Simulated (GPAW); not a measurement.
# O K ELNES/XANES of ZrPbO3 (Pm-3m) from DFT, part 3 of 3

Aim: the near-edge shape at the O K edge of ZrPbO3 (Pm-3m), and what the core hole does to it.

GPAW 26.7.0; X-ray absorption from dipole matrix elements to empty bands, plane-wave PAW LDA.

So far. Step 7 (Excitation energy, O atom 3): The total-energy difference is 525.17 eV.

## 9. Spectrum with FCH, O atom 3

A smaller cell brings the holes closer; here they are 6.0 Å apart.

Changed against the first core-hole run: supercell atoms from 20 to 10; the field's mesh follows (3×3×3 to 4×4×4).

Input file xas.py:

```python
import numpy as np
from ase import Atoms
from ase.parallel import parprint, paropen
from gpaw import GPAW, PW, FermiDirac, Mixer, MixerDif, setup_paths
from gpaw.test import gen
setup_paths.insert(0, '.')
gen('O', name='fch1s', xcname='LDA', corehole=(1, 0, 1), write_xml=True)
from gpaw.mpi import world
world.barrier()

atoms = Atoms('Pb2Zr2O6',
    cell=[[4.208933, 0, 4.208933],
     [0, 4.208933, 4.208933],
     [-4.208933, 0, 4.208933]],
    scaled_positions=[[0.25, 0.5, 0.75],
     [0.75, 0.5, 0.25],
     [0, 0, 0],
     [0.5, 0, 0.5],
     [0.75, 0.5, 0.75],
     [0.25, 0.5, 0.25],
     [0.25, 0, 0.25],
     [0.75, 0, 0.75],
     [0.25, 0, 0.75],
     [0.75, 0, 0.25]],
    pbc=True)
atoms.calc = calc = GPAW(legacy_gpaw=True, mode=PW(500), xc='LDA', setups={4: 'fch1s'},
    kpts={'size': (4, 4, 4), 'gamma': True}, occupations=FermiDirac(0.02),
    charge=0, mixer=Mixer(0.1, 5, 50), maxiter=150,
    convergence={'density': 0.0001}, txt='scf.txt')
energy = atoms.get_potential_energy() + calc.get_reference_energy()
ef = calc.get_fermi_level()
out = dict(energy=energy, fermi=ef, forces=atoms.get_forces().tolist())
parprint(f'all-electron energy {energy:.4f} eV, Fermi level {ef:.4f} eV')
ev = np.array([[calc.get_eigenvalues(k, s) for k in range(len(calc.get_ibz_k_points()))] for s in range(calc.get_number_of_spins())])
out['homo'], out['lumo'], out['counts'] = ev[ev < ef].max(), ev[ev > ef].min(), sorted(set((ev < ef).sum((0, 2)).tolist()))
out['filled'] = (ev[:, 0] < ef).sum(1).tolist()

from ase.units import Ha
from gpaw.xas import dipole_matrix_elements
nb = int(calc.get_number_of_electrons() / 2) + 102
top, nb = nb, nb + 8 + nb // 12
nscf = calc.fixed_density(kpts={'size': (4, 4, 4), 'gamma': True}, nbands=nb,
    convergence={'bands': top, 'eigenstates': 1e-5}, maxiter=60, txt='nscf.txt')
cell = atoms.cell.array
ops = [cell.T @ U.T @ np.linalg.inv(cell.T) for U in nscf.wfs.kd.symmetry.op_scc]
filled = [44]  # bands filled in the ground state, by spin
E = np.arange(-6, 34, 0.1)
fwhm = np.interp(E, [4, 25], [0.9, 3.5])
Y, X, zero, highest = 0, 0, 1e9, 1e9
for spin in range(nscf.get_number_of_spins()):
    wfs = nscf.wfs
    A = dipole_matrix_elements(wfs.setups[4])
    eps = np.zeros((wfs.kd.nibzkpts, nb))
    d = np.zeros((3, A.shape[1], wfs.kd.nibzkpts, nb), complex)
    for kpt in wfs.kpt_u:
        if kpt.s == spin and 4 in kpt.P_ani:
            eps[kpt.k] = kpt.eps_n * Ha
            d[:, :, kpt.k] = (kpt.weight * wfs.nspins / 2) ** 0.5 * np.inner(A, kpt.P_ani[4])
    world.sum(eps)
    world.sum(d)
    T = np.einsum('amkn,bmkn->abkn', d, d.conj()).real
    T = sum(np.einsum('ai,ijkn,bj->abkn', R, T, R) for R in ops) / len(ops)
    empty = np.ones_like(eps, bool) & (np.arange(nb) >= filled[spin])
    zero, highest = min(zero, eps[empty].min()), min(highest, eps[:, top - 1].min())
    lines = [(eps, T, empty)] if spin == 0 else lines + [(eps, T, empty)]
for eps, T, empty in lines:
    f = np.einsum('aakn->akn', T).reshape(3, -1)
    x = eps.ravel() - zero
    w = np.interp(x, E, fwhm) / 2.35482
    g = np.exp(-0.5 * ((E[:, None] - x) / w) ** 2) / (w * (2 * np.pi) ** 0.5)
    Y = Y + (f * empty.ravel()) @ g.T
    X = X + (f * ~empty.ravel()) @ g.T
out.update(E=E.round(2).tolist(), xas=Y.tolist(), xes=X.tolist(), zero=zero, valid=highest - zero, nk=len(eps), nb=nb)
for i in range(0, len(E), 10):
    parprint(f'{E[i]:7.2f}', *(f'{v:10.3e}' for v in Y[:, i]))
import json
with paropen('out.json', 'w') as f:
    json.dump(out, f)
```

Started as:

```console
> OMP_NUM_THREADS=1 mpirun -n 4 gpaw python xas.py
```

Numbers of over 12 decimals in the logs are rounded to 6 here.

What it wrote:

```text
Input parameters:
  convergence: {density: 0.0001}
  kpts: {gamma: True,
         size: (4, 4, 4)}
  maxiter: 150
  mixer: {backend: pulay,
          beta: 0.1,
          method: separate,
          nmaxold: 5,
          weight: 50}
  mode: {ecut: 500.0,
         name: pw}
  occupations: {fixmagmom: False,
                name: fermi-dirac,
                width: 0.02}
  setups: {4: fch1s}

Initialize ...

[...]
*p    :    -0.067100
*d    :     0.000000
--------------------------------

Diagonalizing with gridspacing h=0.050

state   all-electron     PAW
-------------------------------
2s:      -1.594915    -1.596334
2p:      -1.067100    -1.073375
*d:                   -0.060686
*f:                   -0.013559
-------------------------------
all-electron energy -1341239.8165 eV, Fermi level 6.3817 eV
[...]
32.00  6.259e-05  1.026e-04  6.259e-05
  33.00  5.654e-05  7.777e-05  5.654e-05
[key lines of the parts left out:]
Converged after 19 iterations.
Dipole moment: (-0.000000, 0.000000, 0.545904) |e|*Ang
Free energy:   -108.042189
Fermi level: 6.38172
```

Run time: 70 s. Hardware: 4 MPI ranks of Arm Neoverse V2, shared host; peak memory 0.38 GiB; 4.6 min of CPU time.

```tsv
E (eV)	first run	this run
-2.0	0.00	0.00
-1.0	0.00	0.00
0.0	0.18	0.08
1.0	1.82	1.37
2.0	2.05	1.71
3.0	0.75	1.11
4.0	0.30	0.80
5.0	0.76	0.32
6.0	0.73	0.74
7.0	1.29	0.97
8.0	1.50	1.60
9.0	1.39	1.52
10.0	1.37	1.38
11.0	1.17	1.24
12.0	0.72	0.85
13.0	0.63	0.61
14.0	0.85	0.69
15.0	1.12	1.06
16.0	1.19	1.29
17.0	0.93	1.09
18.0	0.62	0.76
19.0	0.45	0.51
20.0	0.38	0.38
21.0	0.38	0.36
22.0	0.44	0.40
23.0	0.54	0.49
24.0	0.63	0.59
25.0	0.68	0.67
26.0	0.76	0.74
27.0	0.94	0.84
28.0	1.17	1.02
29.0	1.37	1.22
30.0	1.43	1.37
31.0	1.31	1.38
32.0	1.09	1.22
```

Against the first run the r.m.s. difference is 20 %. The highest intensity below 16 eV goes from 1.6 eV (2.57) to 1.6 eV (2.02).

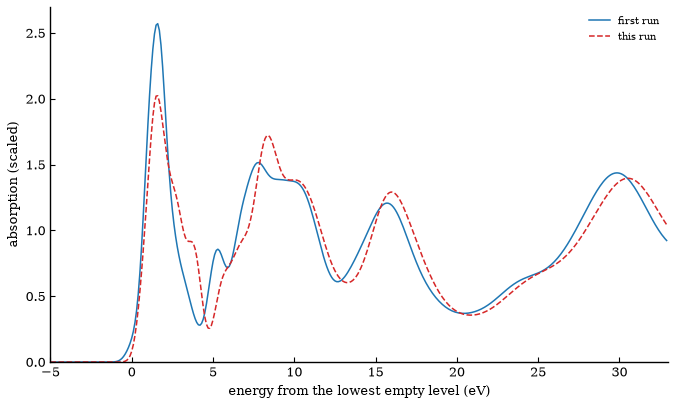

The effect of the change (supercell atoms from 20 to 10).

The photon energy of the zero moves by -0.45 eV.

## 10. What the core hole does

Both curves are counted from their own zero, so only the shift of weight within the empty states shows.

```tsv
E (eV)	no hole	FCH
-2.0	0.00	0.00
-1.0	0.00	0.00
0.0	0.01	0.18
1.0	0.47	1.82
2.0	1.89	2.05
3.0	2.41	0.75
4.0	1.64	0.30
5.0	0.32	0.76
6.0	0.16	0.73
7.0	0.59	1.29
8.0	0.91	1.50
9.0	1.15	1.39
10.0	1.58	1.37
11.0	1.59	1.17
12.0	1.18	0.72
13.0	0.69	0.63
14.0	0.57	0.85
15.0	0.76	1.12
16.0	1.09	1.19
17.0	1.19	0.93
18.0	0.92	0.62
19.0	0.58	0.45
20.0	0.38	0.38
21.0	0.33	0.38
22.0	0.35	0.44
23.0	0.40	0.54
24.0	0.44	0.63
25.0	0.46	0.68
26.0	0.48	0.76
27.0	0.54	0.94
28.0	0.66	1.17
29.0	0.81	1.37
30.0	0.97	1.43
31.0	1.06	1.31
32.0	1.06	1.09
```

With each curve scaled to its own mean, the area from −2 to 6 eV with the hole is 6.2 against 6.8, and the centre of weight from −1 to 20 eV moves by -0.3 eV (first and strongest maxima below 20 eV: 2.5 eV (2.61), 10.5 eV (1.65) and 16.8 eV (1.21) without the hole, 1.6 eV (2.57), 7.8 eV (1.52) and 15.7 eV (1.21) with it), while the pattern of peaks shifts by -1.2 eV: the weight at the onset falls, probably as the absorber's own filled states drop away from the neighbours' empty ones and mix less with them.

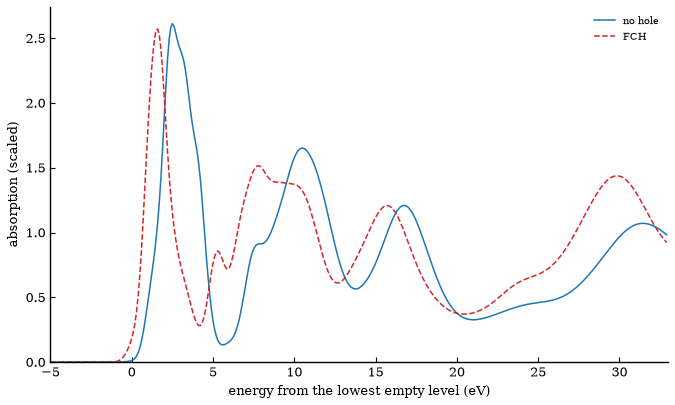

The O K edge with and without the core hole, each from its own zero; the highest intensity below 16 eV lies at 1.6 eV with the hole.

## 11. What came out

- absorber and edge: O K, atom 3 of the ground-state input (counted from 1)
- surroundings: 2 Zr at 2.10 Å (linear, site symmetry 4/mmm)
- highest intensity below 16 eV: 1.6 eV above the zero, height 2.57
- photon energy of the zero, with the added terms: 525.1 eV (raw 533.9 eV; LDA puts this hole about 4 eV below PBE, itself good to a few eV)

What this shows: The O K edge of atom 3, with 2 Zr at 2.10 Å (linear, site symmetry 4/mmm), has its highest intensity of the first 16 eV at 1.6 eV above the zero, near 527 eV in photon energy (LDA puts this hole about 4 eV below PBE, itself good to a few eV), 2.6 times the mean level of the first 20 eV (Gaussian full width 0.9 eV up to 4 eV, rising linearly to 3.5 eV at 25 eV). With each curve scaled to its own mean, the area from −2 to 6 eV with the hole is 6.2 against 6.8, and the centre of weight from −1 to 20 eV moves by -0.3 eV (first and strongest maxima below 20 eV: 2.5 eV (2.61), 10.5 eV (1.65) and 16.8 eV (1.21) without the hole, 1.6 eV (2.57), 7.8 eV (1.52) and 15.7 eV (1.21) with it), while the pattern of peaks shifts by -1.2 eV: the weight at the onset falls, probably as the absorber's own filled states drop away from the neighbours' empty ones and mix less with them. The neutral-cell energy lies +0.2 eV from the charged-cell zero, a gap made of the charged-cell error and of where the added electron settles. The neutral-cell energy with a spin-polarised hole lies +0.1 eV from the charged-cell zero, a gap made of the charged-cell error and of where the added electron settles. Changing the supercell atoms from 20 to 10 alters the shape by 20 % r.m.s., a modest effect on the whole. The mesh is coarse (0.35 Å⁻¹ between points), so small maxima may be mesh ripples. The structure is a computed Materials Project entry and may be a hypothetical form.

[Banner, clock and machine lines of the logs are left out without a mark of their own.]

[Logs are printed without paths, hosts, clocks, repeated set-up lines and the standing remarks that a program may print on its own settings, such as how far it seeks lower states.]

[Hosts, paths, dates, database ids (printed as entryN), source tags and the programs' standing remarks are cut or masked in the printed files.]

[Lists of maxima count a maximum above −3 eV only where it reaches 4 % of the highest in the window and stands out from its surroundings by 2 % of it (1.5 % where it reaches 55 %); shoulders and weaker maxima are passed over, and of the rest the first, up to two pre-edge ones and the few strongest are named.]
